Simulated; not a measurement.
# C: a line through an energy map, part 2 of 2

Aim: follow the energy of C (R-3m, No. 166; 4 atoms in the cell) along one coordinate, lattice constant a (and b), with the other held at lattice constant c = 35.67 Å.

DFT PBEsol, scalar-relativistic, plane waves, PAW.

## (8) Grid point (2.631 Å, 35.67 Å)

input.yaml

```yaml
crystal:
  lattice:
    - [1.3154, 0.7594465441, 11.8899]
    - [-1.3154, 0.7594465441, 11.8899]
    - [0.0, -1.5188930882, 11.8899]
  atoms:
    - { symbol: C, position: [0.0539073168, 0.0539073168, 0.0539073168] }
    - { symbol: C, position: [0.9460926832, 0.9460926832, 0.9460926832] }
    - { symbol: C, position: [0.2794156176, 0.2794156176, 0.2794156176] }
    - { symbol: C, position: [0.7205843824, 0.7205843824, 0.7205843824] }
basis:
  ecutwfc: 520.0
kpoints:
  mp_grid: { grid: [18, 18, 18] }
hamiltonian:
  xc: pbesol
  pseudopotentials: { kind: paw, paw: { folder: soft_1 } }
scf:
  occupations: { method: gaussian, width: 0.15 }
output:
  forces: true
  stress: true
  eigenvalues: true
  write_density: true
  write_potential: true
  elf: true
  volumetric_format: npy
```

Run with:

```sh
> dft run input.yaml --threads 1 --pin off --max-ram 2048MiB --backend cpu --events-out ev --progress --plain --runs-dir out
```

The log of the run:

```text
Warning: <dir> the record states the generating functional pbe (its physics header spells it `PBE`), which answers neither for hamiltonian.xc's functional nor for the pbesol family's — results may be inconsistent (PPs are generated against a specific XC)
Warning: RAYON_NUM_THREADS=1 ignored (pool sized by the plan → 1); use --threads N
basis.fft_grid_basis auto: the FFT boxes are laid along the combinations [[1, -1, 0], [0, 1, 0], [0, -1, 1]] of the cell's own vectors, 2.631, 11.987 and 2.631 Å long. The dense box has 20×90×20 points. Along the cell's own vectors, as sized, it would have 90×90×90, 20.25 times as many. Of the 12 symmetry operations that the crystal satisfies within crystal.symmetry.tolerance (time reversal apart; of a slab, those that keep its plane) the dense box along the cell's own vectors carries 12, and the one as laid loses 8 of those. basis.fft_grid_basis: typed keeps the cell's own vectors: state it where this run's energies or levels are differenced outside the engine with another run's, or held beside a run that keeps those vectors. Those combinations have planes normal to reciprocal vector 3, as the cell's own vectors have. Each planar average written beside output.write_density, output.write_potential has a row for each plane of the box: 20. The volumetric files lie along those combinations, not along the cell's own vectors: a cube or XSF file states them, and fields.json those of NumPy files.
Engine: dft, x86_64-unknown-linux-gnu
Pseudopotentials: kind: paw
Pseudopotential: C, paw, valence charge 4, recommended cutoff 420 eV (normal), <dir>
Functional definition: PBEsol
  exchange = pbesol_x
  correlation = pbesol_c
Crystal: 4 atoms, lattice volume = 71.266 Å³
Basis set: ecut = 520 eV, 1887 PW (Γ), FFT grids on a1−a2, a2, −a2+a3, exchange–correlation on 40×180×40 points (8 copies of the dense FFT grid, shifted against one another)
Bands: 12, of which v1, the nominal top of the filled ones, is band 8 counted from 1 (7 counted from 0)
Symmetry: 12 space group operations
Space group: R-3m (ITA 166), of the structure as read, at distance tolerance 4.1e-5 Å
k-points: 580 of 5832
Non-local potential: C, projectors of the file, l = 0: 2, l = 1: 2, l = 2: 1
PAW form: soft (Blöchl's): semilocal exchange-correlation on the pseudo side does not see the compensation charge
PAW frozen core: C, regenerated for the run's functional, and the local potential with it (the file was generated under x = pbe(κ = 0.804, μ = 0.2195149727645171), c = pbe(β = 0.06672455060314922))
PAW one-centre angular grid: C, 110 points (default); XC on 64 Gauss nodes
Initial density: superposition of atomic densities (chi_scale 0.1, normalization cell)
Initial wavefunctions: pseudopotential atomic-orbital guess
Functional: x = pbesol(κ = 0.804, μ = 0.12345679012345678), c = pbesol(β = 0.046)
SCF iter   1: F=—  HF=-986.751725 eV  |F-HF|=—  |Δ(HF+E_count)|=         —  Δρ=6.87e-2  dr2=2.77e0  ethr=3.10e-3  ⟨swp⟩=5.6  Hψ=43535  notcnv=0
preconditioner: auto → LDOS  [metal: Δε(μ)=0.129 eV  Ē_g=14.248 eV  σ=0.150 eV  W_gap=0.39  n_scr=8 (ndim 8)  ℏωp=17.6 eV  f_vac=0.357  D(μ)=0.14/eV (n_scr^D=2)  β→1.0]
SCF iter   2: F=—  HF=-985.832949 eV  |F-HF|=—  |Δ(HF+E_count)|=   9.19e-1  Δρ=2.31e-2  dr2=4.43e-1  ethr=3.10e-3  ⟨swp⟩=3.6  Hψ=22406  notcnv=0
SCF iter   3: F=—  HF=-985.632694 eV  |F-HF|=—  |Δ(HF+E_count)|=   2.00e-1  Δρ=2.96e-3  dr2=8.98e-3  ethr=2.77e-3  ⟨swp⟩=2.9  Hψ=18296  notcnv=0
SCF iter   4: F=—  HF=-985.632351 eV  |F-HF|=—  |Δ(HF+E_count)|=   3.44e-4  Δρ=3.02e-3  dr2=8.80e-3  ethr=5.62e-5  ⟨swp⟩=2.1  Hψ=11932  notcnv=0
SCF iter   5: F=—  HF=-985.630350 eV  |F-HF|=—  |Δ(HF+E_count)|=   2.00e-3  Δρ=8.56e-4  dr2=9.02e-4  ethr=5.50e-5  ⟨swp⟩=2.2  Hψ=10560  notcnv=0
SCF iter   6: F=—  HF=-985.630132 eV  |F-HF|=—  |Δ(HF+E_count)|=   2.18e-4  Δρ=1.62e-4  dr2=1.95e-5  ethr=5.64e-6  ⟨swp⟩=2.1  Hψ=9760  notcnv=0
SCF iter   7: F=—  HF=-985.630118 eV  |F-HF|=—  |Δ(HF+E_count)|=   1.44e-5  Δρ=3.13e-5  dr2=6.31e-7  ethr=1.22e-7  ⟨swp⟩=2.3  Hψ=10793  notcnv=0
SCF iter   8: F=-985.630118 eV  HF=-985.630118 eV  |F-HF|=8.28e-9  |Δ(HF+E_count)|=   5.09e-8  Δρ=3.67e-6  dr2=8.37e-9  ethr=6.25e-10  ⟨swp⟩=12.3  Hψ=60955  notcnv=0
SCF 1 converged in 8 iterations: F = -985.630118 eV  dr2 = 8.37e-9
WARN: The output density's exchange-correlation potential varies sharply where the density is thin. Do not read a vacuum level from v_tot or v_xc, or from such a field of the output density. On a cell that repeats whose density bears no net charge and no dipole along the vacuum's axis use v_es (v_loc + v_h of the components); under efield.dipole_correction with no amplitude use v_es + v_field, which holds any external_charges[].barrier, or the levels of the report's work_function block, which leave it out; under a non-zero efield.amplitude the vacuum is tilted and has no level; on a cell that repeats and bears such a dipole with no correction it is tilted too, and efield.dipole_correction with no amplitude gives each side of its ramp a level where efield: is served; in a cell that repeats whose density bears a net charge (total_charge, or a fill off its count) it is curved and has none; of a slab under crystal.periodic whose density bears no net charge use v_es, which has a level on each side, short of where the two are joined; of another it falls or rises all the way out and has none; of a slab beside external_charges read slab_vacuum_level instead, which it has where they leave it neutral. The grid or the basis barely resolves most such structure, and the values can differ between equally converged runs; as a rule a tighter scf.convergence.dr2_threshold does not remove it. Where the density itself ripples (under the LDA too) a higher basis.ecutwfc lessens it. The files hold the spikes' plane waves up to the density's cutoff. Files: v_tot_of_output_density and the like, and their columns of v_z.tsv (output.write_potential); v_xc_of_output_density and the like, and their columns of v_comp_z.tsv (output.write_potential_components). Measured: with its Gaussian average of σ = 0.25 Å subtracted twice, the exchange-correlation potential is over 0.1 eV at 1244 of the grid points where the equally averaged density (valence and model cores) is under 1e-3 e/Å³, and 0.769 eV at the most among them, at an averaged density of 1.4e-5 e/Å³. The input density's (outcome.potential() and, of a run that writes arrays, v_tot and v_xc) is over 0.1 eV, so measured, at 1414 points of its own thin density, 1.01 eV at the most. See output.write_potential in the manual, Limitations
SCF converged after 8 iterations
Free energy (F): -985.630118 eV
Harris-Foulkes:  -985.630118 eV  (|F-HF|=8.28e-9)
Internal energy: -985.628737 eV  (E = F + TS)
E sigma→0 (E₀):  -985.629427 eV
Entropy (-TS):   -0.001381 eV (-0.345 meV/atom)
Fermi energy:    1.033482 eV
--- Per-component energies (eV) ---
  E_band       = -118.073229
  E_kinetic    = 331.491285
  E_local      = -2015.659146  (includes V_loc(G=0)·N_el)
  E_nonlocal   = 90.852825
  E_hartree    = 863.455481
  E_xc         = -180.188132
  E_vxc        = -222.374597  (∫ρ·V_xc dr)
  E_paw        = -382.676371  (= ΣΔE_a)
  E_vpaw       = -29.293440  (= ΣTr[D̂ρ^β])
  E_aug_tail   = 0.000003  (compensation charges beyond the density's cutoff)
  E_ewald      = 307.010916
  E_core_change = 0.084402  (= ΣΔE_core)
  E_smearing   = -0.001381  (= −TS)
  E_closure    = 0.000000  (closes the sum)
  Σ components = -985.630118   (vs F -985.630118, Δ=0.00e0)
--- Forces (eV/Å), atoms counted from 1 ---
  atom   1  C      0.00000000     0.00000000    -0.00129123
  atom   2  C     -0.00000000    -0.00000000     0.00129123
  atom   3  C      0.00000000     0.00000000     0.00683445
  atom   4  C     -0.00000000    -0.00000000    -0.00683445
  max |Σ_I F_I| component: 0.00e0 eV/Å
--- Stress (GPa, compression-positive) ---
      -35.731511      -0.000000       0.000000
       -0.000000     -35.731511      -0.000000
        0.000000      -0.000000      -0.069794
  P = ⅓ Tr σ = -23.8443 GPa (-238.443 kbar)
--- Band table (eV; the first three rows and the last of 580) ---
  k-point 0: bands = ["-16.9784", "-16.9231", "-5.6482", "-5.1315", "-1.9987", "-1.9987", "-1.9956", "-1.9956", "4.7208", "6.4767", "6.8421", "8.1350"]
  k-point 1: bands = ["-16.9134", "-16.8584", "-5.5728", "-5.0579", "-2.2817", "-2.2773", "-2.1274", "-2.1234", "4.8079", "6.5500", "6.9332", "8.1477"]
  k-point 2: bands = ["-16.7189", "-16.6646", "-5.3473", "-4.8382", "-3.0497", "-3.0422", "-2.4710", "-2.4655", "5.0691", "6.7717", "7.2026", "8.0610"]
  k-point 579: bands = ["-16.9784", "-16.9231", "-5.6477", "-5.1322", "-1.9987", "-1.9987", "-1.9956", "-1.9956", "5.1044", "5.3750", "8.0836", "8.1350"]
```

Run time: 29 s. Hardware: 1 thread of Intel Xeon 6975P-C (Granite Rapids), shared host; peak memory 0.85 GiB.

Axes a, b and c in the maps are those of this run's conventional cell (a, b, c = 2.631, 2.631, 35.670 Å).

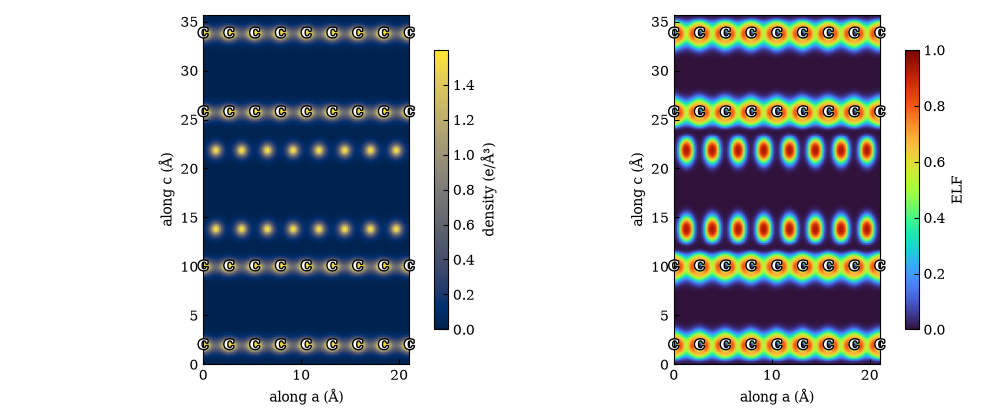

Density (left) and ELF (right) in a lattice plane of the grid's cell (edges 2.63 and 35.67 Å, at 0.000 of the third edge), which holds C. Only atoms in the plane are labelled. Both are smooth fields of the valence electrons: close to the nuclei they are not physical.

Outside the cores ELF peaks at 0.93 on the C–C line, 0.8 Å from C.

Energy on the map's scale: 285 meV/atom.

## (9) Results

The summary covers parts 1 to 2.

```
lattice constant a (and b) (Å)  step  energy (meV/atom)  slope (meV/atom per Å)  pressure (GPa)  largest force on an atom (eV/Å)
                         2.287     3                408                   −5169              47                            0.008
                         2.373     5                 93                   −2257              20                            0.009
                         2.459     6               0.33                      −2               0                            0.008
                         2.545     7                 78                    1723             −14                            0.008
                         2.631     8                285                    3021             −24                            0.007
```

Energies count from the relaxed crystal. Slopes come from the forces (and the stress, where the cell changes), not from differences of energies.

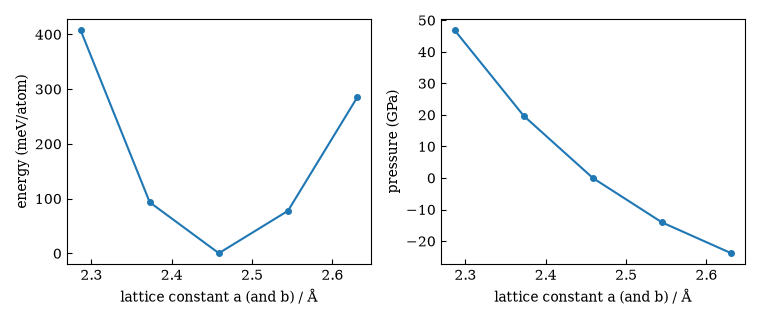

Energy and pressure along the line.

```tsv
run	outcome
step 4, run with mp_grid.shift [0.5, 0.5, 0.5] (against step 3)	0.0 meV/atom
```

What this shows: Along the line the energy is lowest at 2.459 Å, 0.33 meV/atom from the zero. Energies and slopes round the minimum, fitted together, put the minimum at 2.4587 Å, with a curvature of about 23000 meV/atom per Å². The well is lopsided: two grid steps out, the energy rises by 407 meV/atom towards smaller values and 284 meV/atom towards larger ones. The highest point computed, at 2.287 Å, lies 407 meV/atom above the lowest. This is one cut through a surface in two coordinates; the map's lowest point lies off it.
